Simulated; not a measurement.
**EuCd2P2 (P-3m1): relaxation of the ions in Python**

The task is a relaxation of the ions, for EuCd2P2 (P-3m1).

All numbers are computed with the Python package of the program. Level of theory: DFT PBEsol, plane waves, PAW.

**1. The structure**

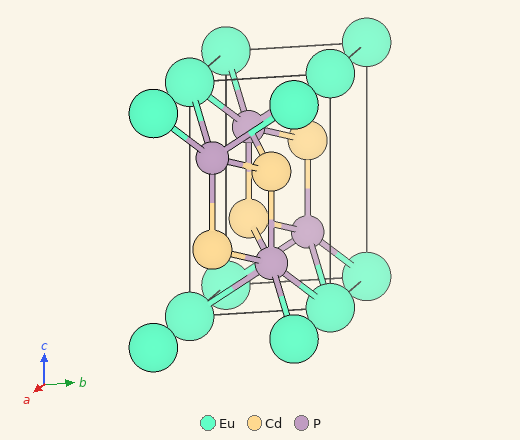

The structure that the script starts from, seen slightly off an axis (europium green, cadmium orange, phosphorus pink). 2×1×1 cells are drawn. Atoms on cell faces are repeated.

No structure file is read: the coordinates are typed or built in the script.

**2. The script**

The input, eucd2p2_relax.py:

```python
import dft as az
from ase import Atoms
from ase.data import atomic_numbers
from ase.neighborlist import neighbor_list
import numpy as np
import spglib


def main() -> None:
    lattice = az.Lattice.of(
        (4.339729, 0.0, 0.0),
        (-2.169864, 3.758315, 0.0),
        (0.0, 0.0, 7.132617),
    )
    sites = [
        ("Eu", (0.0, 0.0, 0.0)),
        ("Cd", (2 / 3, 1 / 3, 0.361591)),
        ("Cd", (1 / 3, 2 / 3, 0.638409)),
        ("P", (2 / 3, 1 / 3, 0.752972)),
        ("P", (1 / 3, 2 / 3, 0.247028)),
    ]
    structure = az.Crystal(lattice=lattice)
    for symbol, position in sites:
        structure = structure.atom(symbol, position)
    structure = structure.moments(Eu=7)

    job = structure.calculation()
    job = job.functional(az.Functional.PBESOL)
    job = job.basis(510)
    job = job.spin(az.SpinTreatment.COLLINEAR)
    job = job.occupations(az.OccupationsMethod.FERMI_DIRAC, width=0.05)
    job = job.kpoints(spacing=0.32)
    job = job.relax(random_displacement=True, displacement_amplitude=0.03, displacement_seed=890)
    steps = []


    def collect(event):
        if event["event"] == "relax_step":
            steps.append(event["data"])


    out = job.session().plan().execute(on_event=collect)
    report = out.report
    for s in steps:
        flag = "" if s["accepted"] else "  (rejected)"
        print("step %2d  E = %.5f eV  largest force component = %.4f eV/A%s" % (s["step"], s["lagrangian_ev"], s["allowed_force_max_ev_ang"], flag))

    first, last = steps[0], steps[-1]
    symbols = [site.symbol for site in out.lattice.sites]
    print(f"energy gained {first['lagrangian_ev'] - last['lagrangian_ev']:.4f} eV in {len(steps) - 1} steps")

    fractions = [site.position_frac for site in out.lattice.sites]
    numbers = [atomic_numbers[s] for s in symbols]
    for tolerance in (1e-3, 1e-2, 1e-1):
        print(f"space group at {tolerance} A:", spglib.get_spacegroup((out.lattice.cell_ang, fractions, numbers), symprec=tolerance))

    print("atom   start x y z (A)              end x y z (A)")
    for symbol, a, b in zip(symbols, first["positions_ang"], last["positions_ang"]):
        print(f"{symbol:3s}", " ".join(f"{v:8.4f}" for v in a), "  ", " ".join(f"{v:8.4f}" for v in b))

    final = Atoms(symbols, positions=last["positions_ang"], cell=out.lattice.cell_ang, pbc=True)
    i, j, d = neighbor_list("ijd", final, 4.5)
    print("neighbours within 1.2 times the shortest distance of each atom (A)")
    for atom in range(len(final)):
        near = [m for m in np.argsort(d) if i[m] == atom]
        shell = [m for m in near if d[m] < 1.2 * d[near[0]]]
        print(f"{symbols[atom]}{atom} ({len(shell)}):", ", ".join(f"{symbols[j[m]]} {d[m]:.3f}" for m in shell))

    for key in ("converged", "n_iterations", "n_electrons", "n_kpoints", "n_pw", "n_symmetry_ops", "free_energy_ev", "fermi_energy_ev"):
        print(f"{key:18s} {report[key]}")

    print(f"net moment {report['magnetization_mub']:.3f} muB, absolute {report['absolute_magnetization_mub']:.3f} muB")
    for index, (site, m) in enumerate(zip(out.lattice.sites, report["site_moments_mub"])):
        print(f"  {index:2d} {site.symbol:2s} {m:7.3f}")


if __name__ == "__main__":
    main()
```

**3. Launch**

On the command line:

```sh
$ python eucd2p2_relax.py
```

Output:

```text
step  1  E = -26515.77893 eV  largest force component = 0.1626 eV/A
step  2  E = -26515.78920 eV  largest force component = 0.0453 eV/A
step  3  E = -26515.79034 eV  largest force component = 0.0020 eV/A
step  4  E = -26515.79034 eV  largest force component = 0.0020 eV/A
energy gained 0.0114 eV in 3 steps
space group at 0.001 A: Cm (8)
space group at 0.01 A: P-3m1 (164)
space group at 0.1 A: P-3m1 (164)
atom   start x y z (A)              end x y z (A)
Eu    0.0005   0.0299  -0.0025      0.0035   0.0095   0.0044
Cd    2.1900   1.2306   2.5778      2.1736   1.2621   2.5829
Cd    0.0295   2.5072   4.5481      0.0037   2.5146   4.5586
P     2.1584   1.2741   5.3884      2.1734   1.2620   5.3866
P    -0.0208   2.5215   1.7766      0.0035   2.5150   1.7557
neighbours within 1.2 times the shortest distance of each atom (A)
Eu0 (12): P 3.056, P 3.056, P 3.057, P 3.057, P 3.057, P 3.057, Cd 3.595, Cd 3.595, Cd 3.595, Cd 3.595, Cd 3.595, Cd 3.596
Cd1 (4): P 2.638, P 2.638, P 2.639, P 2.804
Cd2 (4): P 2.639, P 2.639, P 2.639, P 2.803
P3 (7): Cd 2.639, Cd 2.639, Cd 2.639, Cd 2.804, Eu 3.056, Eu 3.056, Eu 3.057
P4 (7): Cd 2.638, Cd 2.638, Cd 2.639, Cd 2.803, Eu 3.057, Eu 3.057, Eu 3.057
converged          True
n_iterations       2
n_electrons        67.0
n_kpoints          56
n_pw               3009
n_symmetry_ops     1
free_energy_ev     -26515.79034103865
fermi_energy_ev    11.358189144854952
net moment 6.965 muB, absolute 7.089 muB
   0 Eu   6.757
   1 Cd   0.003
   2 Cd   0.003
   3 P   -0.021
   4 P   -0.021
```

Wall time 2.6 min (1 thread of Intel Xeon 6975P-C (Granite Rapids), shared host); peak memory 0.94 GiB.

**4. What the engine kept of the run**

The report of the run holds:

```
             item         value
SCF cycles in all            30
  k-points solved            56
      plane waves          3009
            bands            45
valence electrons            67
 free energy (eV)  -26515.79034
 Fermi level (eV)        11.358
```

**5. How the relaxation went**

Step by step:

```
step  E - E(step 1) (eV/cell)  largest force component (eV/Å)
   1                   0.0000                          0.1626
   2                  -0.0103                          0.0453
   3                  -0.0114                          0.0020
   4                  -0.0114                          0.0020
```

Step 1 is the start.

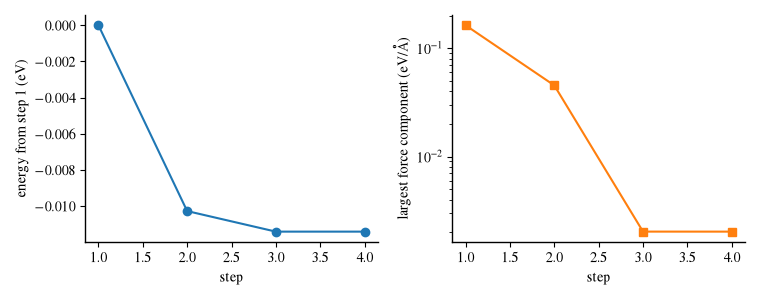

Energy and largest force along the relaxation.

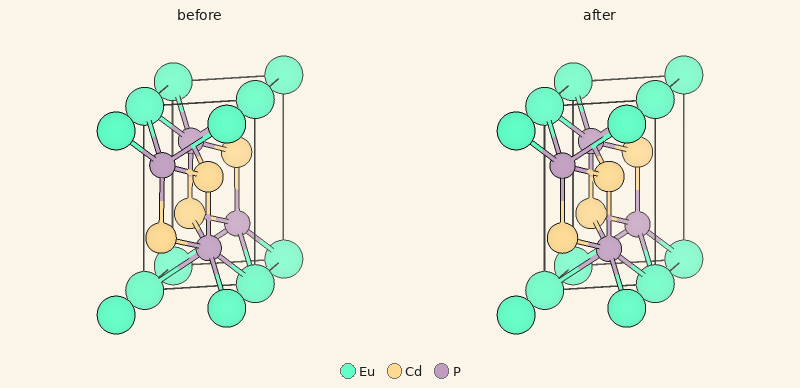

Before and after, at one scale. The change is too small to see at this scale.

**6. The command-line twin**

The engine's input of that run, saved to a file, gives the whole log.

The input, input.yaml:

```yaml
crystal:
  lattice:
    - [4.339729, 0.0, 0.0]
    - [-2.169864, 3.758315, 0.0]
    - [0.0, 0.0, 7.132617]
  atoms:
    - { symbol: Eu, position: [0.0, 0.0, 0.0] }
    - { symbol: Cd, position: [0.6666666666667, 0.3333333333333, 0.361591] }
    - { symbol: Cd, position: [0.3333333333333, 0.6666666666667, 0.638409] }
    - { symbol: P, position: [0.6666666666667, 0.3333333333333, 0.752972] }
    - { symbol: P, position: [0.3333333333333, 0.6666666666667, 0.247028] }
basis:
  ecutwfc: 510.0
kpoints:
  mp_grid: { kspacing: 0.32 }
hamiltonian:
  xc: pbesol
magnetization:
  spin_polarized: true
  per_species: { Eu: 7.0 }
scf:
  occupations: { method: fermi_dirac, width: 0.05 }
relax:
  random_displacement: { amplitude: 0.03, seed: 890 }
```

On the command line:

```sh
$ dft run input.yaml --threads 1 --pin off --max-ram 3072MiB --backend cpu --events-out ev --progress --plain --runs-dir out
```

Output, shortened:

```text
Warning: RAYON_NUM_THREADS=1 ignored (pool sized by the plan → 1); use --threads N
[...]
Pseudopotentials: kind: paw
Pseudopotential: Eu, paw, valence charge 17, recommended cutoff 420 eV (normal), Eu.paw
Pseudopotential: Cd, paw, valence charge 20, recommended cutoff 420 eV (normal), Cd.paw
Pseudopotential: P, paw, valence charge 5, recommended cutoff 420 eV (normal), P.paw
Functional definition: PBEsol
[...]
Crystal: 5 atoms, lattice volume = 116.333 Å³
Basis set: ecut = 510 eV, 3009 PW (Γ), exchange–correlation on 64×64×108 points (8 copies of the dense FFT grid, shifted against one another)
Bands: 45, of which v1, the nominal top of the filled ones, is band 34 counted from 1 (33 counted from 0)
Symmetry: 1 space group operations
k-points: 56 of 108 (time reversal used)
[...]
Starting moments: Σ|m| = 7 μB on 1 of 5 sites
[...]
Fermi energy:    11.358189 eV
[...]
--- Forces (eV/Å), atoms counted from 1 ---
  atom   1  Eu     0.00010745    -0.00057168     0.00058344
  atom   2  Cd    -0.00068589     0.00038134    -0.00091554
  atom   3  Cd    -0.00068288     0.00071955     0.00204238
  atom   4  P      0.00064483    -0.00001310    -0.00171755
  atom   5  P      0.00061795    -0.00052772     0.00009230
[...]
--- Band table (eV; the first three rows and the last of 112) ---
[...]
--- Relaxed structure (4 steps of the walk, 4 accepted, 0 SCFs on fresh bases) ---
  F+E_penalty+E_count = -26515.79034104 eV   max|allowed force component| = 2.025e-3 eV/Å
  atoms:
    - { symbol: Eu, position: [0.0020750970858536316, 0.0025376367023338055, 0.000621956660377705] }
    - { symbol: Cd, position: [0.6687610214219424, 0.33582123332721986, 0.36213065778802994] }
    - { symbol: Cd, position: [0.335386982167342, 0.669077251736683, 0.6391241251668803] }
    - { symbol: P, position: [0.6686948687232066, 0.3357800386231419, 0.7552133261946646] }
    - { symbol: P, position: [0.3354030713174111, 0.669191320708526, 0.24615445692637775] }
```

It took 2.5 min on 1 thread of Intel Xeon 6975P-C (Granite Rapids), shared host; peak memory 0.85 GiB.

Script and command line differ by 0.000 meV in the energy.

**7. What came out**

```
                    quantity                                value
                 free energy  -26515.7903 eV (-5303.1581 eV/atom)
      moment, net / absolute              6.97 / 7.09 μB per cell
     moves of the relaxation                                    2
               energy gained                         2.3 meV/atom
last largest force component                          0.0020 eV/Å
```

After 2 moves the largest shift is 0.036 Å, of atom 2 (Cd). The script had first distorted the structure, so the gain undoes that, in part or whole. Within 0.02 Å the atoms end in space group P-3m1, from P1 at the start. What to keep in mind:
- Open f shells: without a Hubbard U, without spin-orbit coupling; the state reached hangs on the start and needn't be the lowest.
- For a metal this k-point mesh is coarse: on a finer one energies can move by several to tens of meV an atom and pressures by half a GPa or more, differences at one mesh by less.
- Only differences from the Fermi energy are physical; the zero of the scale is a convention.
- Energies along a relaxation are free energies. A last row that repeats the one before re-solves the same geometry more tightly.
- The first row is the displaced cell, and groups found at tight tolerances show what the force threshold leaves of the kick.
- The structure comes from a database of computed cells and needn't be a stable or known phase.
